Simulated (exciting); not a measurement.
# CsCdF3: the F K edge from the Bethe–Salpeter equation, part 2 of 2

Aim: the F K absorption edge of CsCdF3 with the electron–hole interaction treated explicitly, and what each term of the kernel does.

exciting sodium; X-ray absorption, core-level Bethe-Salpeter equation, exchange and statically screened direct term, Tamm-Dancoff, all-electron LAPW+lo LDA.

So far. Step 5 (Independent particles): Maxima (height): 3.0 eV (0.32), 6.7 eV (0.58), 8.8 eV (0.37), 12.9 eV (0.31) and 18.8 eV (0.31); 1 lower ones aren't listed. The spectrum differs from the singlet run by 70 % r.m.s. Moving the earlier curve by +3.2 eV leaves 38 %. The highest maximum lies at 6.7 eV (0.58), against 3.0 eV (1.00). Step 6 (Exchange alone): Maxima (height): 3.1 eV (0.31), 6.8 eV (0.57), 8.8 eV (0.37), 12.9 eV (0.31) and 18.8 eV (0.31); 1 lower ones aren't listed.

## Step 8: A changed run

In this try the input is made faulty on purpose, to show what that does.

File input.xml:

```
<input>
  <title>CsCdF3</title>
  <structure speciespath="." autormt="false" epslat="1.0e-5">
    <crystal>
      <basevect>8.4788433567 0.0000000000 0.0000000000</basevect>
      <basevect>0.0000000000 8.4788433567 0.0000000000</basevect>
      <basevect>0.0000000000 0.0000000000 8.4788433567</basevect>
    </crystal>
    <species speciesfile="Cs.xml" rmt="2.464">
      <atom coord="0.0000000000 0.0000000000 0.0000000000"/>
    </species>
    <species speciesfile="Cd.xml" rmt="2.240">
      <atom coord="0.5000000000 0.5000000000 0.5000000000"/>
    </species>
    <species speciesfile="F.xml" rmt="1.872">
      <atom coord="0.5000000000 0.5000000000 0.0000000000"/>
      <atom coord="0.5000000000 0.0000000000 0.5000000000"/>
      <atom coord="0.0000000000 0.5000000000 0.5000000000"/>
    </species>
  </structure>
  <groundstate do="skip" xctype="LDA_PW" ngridk="3 3 3" rgkmax="7" gmaxvr="14" nempty="8" swidth="0.001" maxscl="100" epsengy="1e-5"/>
  <xs xstype="BSE" ngridk="2 2 2" ngridq="2 2 2" vkloff="0 0 0" rgkmax="7" nempty="48" gqmax="3" lmaxapwwf="5" lmaxemat="2" broad="0.01654" tevout="true">
    <energywindow intv="23.468 25.085" points="439"/>
    <screening screentype="full" nempty="72"/>
    <BSE xas="true" xasspecies="3" xasatom="1" xasedge="K" bsetype="singlet" nstlxas="1 44"/>
    <qpointset>
      <qpoint>0 0 0</qpoint>
    </qpointset>
    <plan>
      <doonly task="xsgeneigvec"/>
      <doonly task="writepmatxs"/>
      <doonly task="scrgeneigvec"/>
      <doonly task="scrwritepmat"/>
      <doonly task="screen"/>
      <doonly task="scrcoulint"/>
      <doonly task="exccoulint"/>
    </plan>
  </xs>
</input>
```

File input.xml for the last start (plan only):

```
  <plan>
    <doonly task="bse"/>
  </plan>
```

Command:

```
$ OMP_NUM_THREADS=1 mpirun -n 4 exciting
$ OMP_NUM_THREADS=4 exciting
```

Numbers of over 12 decimals in the logs are rounded to 6 here.

Output:

```text
| EXCITING SODIUM started for task xsgeneigvec ( 301)                          =
One-shot GS runs for BSE calculations
One-shot GS runs for k+qmt/2 grids
Info(xsgeneigvec): Generating eigenvectors for Q-point      1
Info(xsgeneigvec): Generation of eigenvectors finished
| EXCITING SODIUM started for task writepmatxs ( 320)                          =
Info(writepmatxs): Momentum matrix elements finished
| EXCITING SODIUM started for task scrgeneigvec ( 401)                         =
One-shot GS runs for BSE calculations
One-shot GS runs for k+qmt/2 grids
[...]
Info(setup_bse_block): Setting up RR part of hamiltonian
Info(setup_bse_block): Singlet spin state
Info(bse): Diagonalizing RR Hamiltonian (TDA)
Info(bse): Invoking Lapack routine ZHEEVR
       704 eigen solutions found in the interval:
         i1=       1 i2=     704
Info(bse): Writing excition energies and oscillator strengths to text file.
Info(makespectrum_dist): Making spectrum using formula for coupling with time reversed AR basis.
Info(makespectrum_dist): Using formalism for vanishing momentum transfer.
Info(writederived): Writing quantities derived from the macroscopic dielectric function.
Info(bselauncher): Spectrum finished for iqmt=  1
Info(bselauncher): All done for BSE type singlet
```

It took 4 min on 4 MPI ranks of Arm Neoverse N1, shared host.

Wall time by task: xsgeneigvec 23 s, writepmatxs 7 s, scrgeneigvec 13 s, scrwritepmat 6.2 s, screen 34 s, scrcoulint 34 s, exccoulint 2 min, bse 2.4 s.

The input has a fault: a coarse mesh through the zone centre samples only symmetric points. In all it changes the k mesh from 3×3×3 to 2×2×2 and mesh offset from shifted to 0 0 0. The spectrum differs from the singlet run by 32 % r.m.s. The highest maximum lies at 0.1 eV (0.85), against 3.0 eV (1.00). The first bright state moves from -0.55 to 0.08 eV. The lowest bare transition of this run lies at 0.00 eV, against 0.62. A coarse mesh samples few band energies, and it inflates the long-range part of the attraction. Symmetric points repeat the same band energies.

| E (eV) | first run | this run |
| --- | --- | --- |
| -4.0 | 0.02 | 0.02 |
| -3.0 | 0.03 | 0.03 |
| -2.0 | 0.06 | 0.05 |
| -1.0 | 0.26 | 0.14 |
| 0.0 | 0.47 | 0.82 |
| 1.0 | 0.33 | 0.25 |
| 2.0 | 0.27 | 0.35 |
| 3.0 | 0.98 | 0.54 |
| 4.0 | 0.55 | 0.51 |
| 5.0 | 0.49 | 0.44 |
| 6.0 | 0.27 | 0.29 |
| 7.0 | 0.20 | 0.25 |
| 8.0 | 0.19 | 0.29 |
| 9.0 | 0.18 | 0.12 |
| 10.0 | 0.20 | 0.31 |
| 11.0 | 0.26 | 0.13 |
| 12.0 | 0.14 | 0.11 |
| 13.0 | 0.10 | 0.07 |
| 14.0 | 0.09 | 0.10 |
| 15.0 | 0.09 | 0.12 |
| 16.0 | 0.21 | 0.19 |
| 17.0 | 0.23 | 0.34 |
| 18.0 | 0.14 | 0.11 |
| 19.0 | 0.10 | 0.09 |
| 20.0 | 0.15 | 0.16 |
| 21.0 | 0.34 | 0.34 |
| 22.0 | 0.27 | 0.37 |
| 23.0 | 0.30 | 0.26 |
| 24.0 | 0.35 | 0.15 |

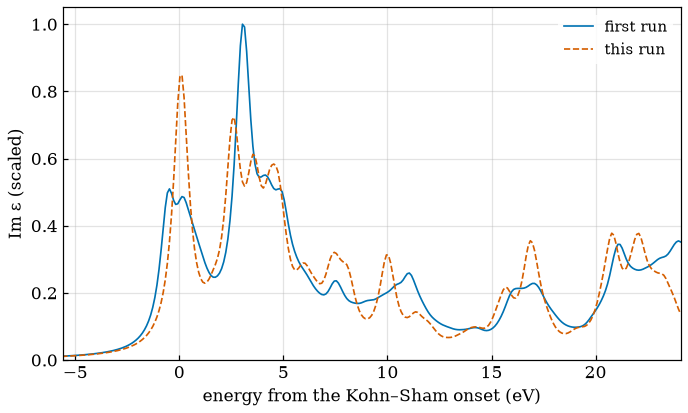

This run beside the first singlet run.

## Step 9: The levels of theory side by side

```csv
level,curve passes 0.15 (eV),highest maximum (eV),its height
IP,2.1,6.7,0.58
RPA,2.1,6.8,0.57
singlet,-1.3,3.0,1.00
```

```
E (eV)    IP   RPA  singlet
  -3.0  0.01  0.01     0.03
  -2.0  0.01  0.01     0.06
  -1.0  0.02  0.01     0.26
   0.0  0.03  0.03     0.47
   1.0  0.06  0.06     0.33
   2.0  0.14  0.14     0.27
   3.0  0.31  0.31     0.98
   4.0  0.16  0.16     0.55
   5.0  0.31  0.30     0.49
   6.0  0.42  0.41     0.27
   7.0  0.57  0.56     0.20
   8.0  0.33  0.33     0.19
   9.0  0.35  0.36     0.18
  10.0  0.24  0.24     0.20
  11.0  0.26  0.27     0.26
  12.0  0.25  0.25     0.14
  13.0  0.30  0.31     0.10
  14.0  0.18  0.19     0.09
  15.0  0.13  0.13     0.09
  16.0  0.09  0.09     0.21
  17.0  0.11  0.11     0.23
  18.0  0.17  0.17     0.14
  19.0  0.28  0.28     0.10
  20.0  0.12  0.12     0.15
  21.0  0.12  0.12     0.34
  22.0  0.17  0.17     0.27
  23.0  0.25  0.25     0.30
  24.0  0.34  0.34     0.35
```

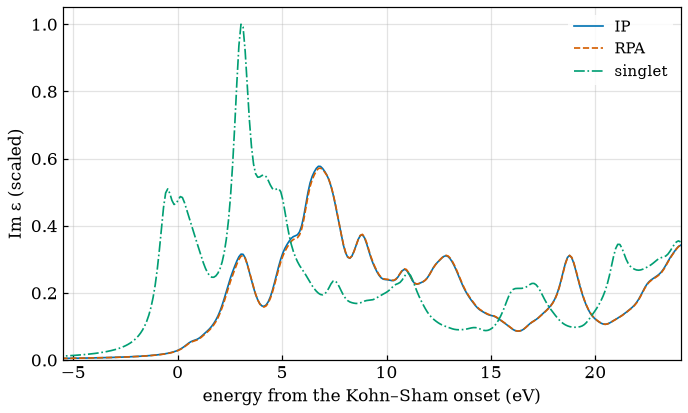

The spectrum at each level.

## Step 10: What came out

| Quantity | Value |
| --- | --- |
| absorber and edge | F K, atom 3 |
| surroundings | 2 Cd at 2.24 Å (linear, site symmetry 4/mmm) |
| first bright state | -0.55 eV from the Kohn–Sham onset, on this mesh |
| highest maximum | 3.0 eV |
| cost of the BSE run | 14 min on 4 MPI ranks of Arm Neoverse N1, shared host; the last task ran on as many threads |

Is a core exciton bound? Yes on this mesh: the first bright state (over 5 % of the brightest) lies at -0.55 eV from the Kohn–Sham onset and at -1.17 eV from the lowest bare transition of its own mesh; weaker or dark states reach down to -0.86 eV. Changing the cutoff of the screened term (bohr⁻¹) from 3 to 4 alters the spectrum by 8 % r.m.s. Exchange alone changes the independent-particle spectrum by 1.4 % r.m.s. With 27 k points the binding energies are rough, and fine structure above the first lines is partly noise of the mesh. Exchange and the short-range direct term aren't converged in the kernel cutoff. The zero comes from the unshifted 3×3×3 ground-state mesh; it is exact only where the band minimum lies on that mesh. The Kohn–Sham onset, 651 eV, is no photon energy: the scale needs a rigid shift. Bands and screening come from semilocal DFT, whose small gap overscreens. Vibrations and energy-dependent lifetimes are left out. The structure is a Materials Project entry, computed there, and may be a hypothetical form.

[Banner, clock and machine lines of the logs are left out without a mark of their own.]

[Logs are printed without paths, hosts, clocks, repeated set-up lines and the standing remarks that a program may print on its own settings, such as how far it seeks lower states.]

[Hosts, paths, dates, database ids (printed as entryN), source tags and the programs' standing remarks are cut or masked in the printed files.]
